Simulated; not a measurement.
# Neighbours in In₂Au, shell by shell

In₂Au in the cubic space group Fm3̄m; a = 6.690 Å. This is the relaxed structure, by PBE.

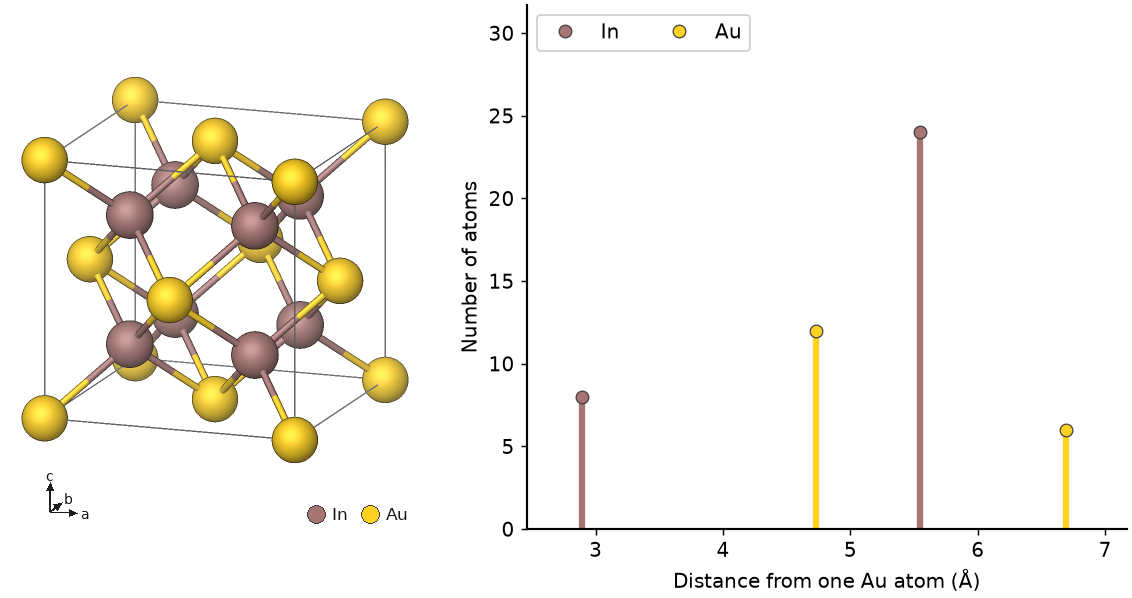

Counting outward from one Au, the atoms come in shells: 8 In at 2.90 Å, 12 Au at 4.73 Å, 24 In at 5.55 Å and 6 Au at 6.69 Å. These are the distances at which a pair distribution function of the crystal peaks. The nearest other Au atoms lie 4.73 Å away, 1.63 times as far as the first shell.

```
distance (Å)  element  atoms
       2.897       In      8
       4.730       Au     12
       5.547       In     24
       6.690       Au      6
```

Cost of the run (cell relaxation, PBE, In2Au, 3 atoms, k-mesh 10×10×10, cutoff 420 eV): 6.9 s of wall time on 4 threads of Arm Neoverse V2, shared host.
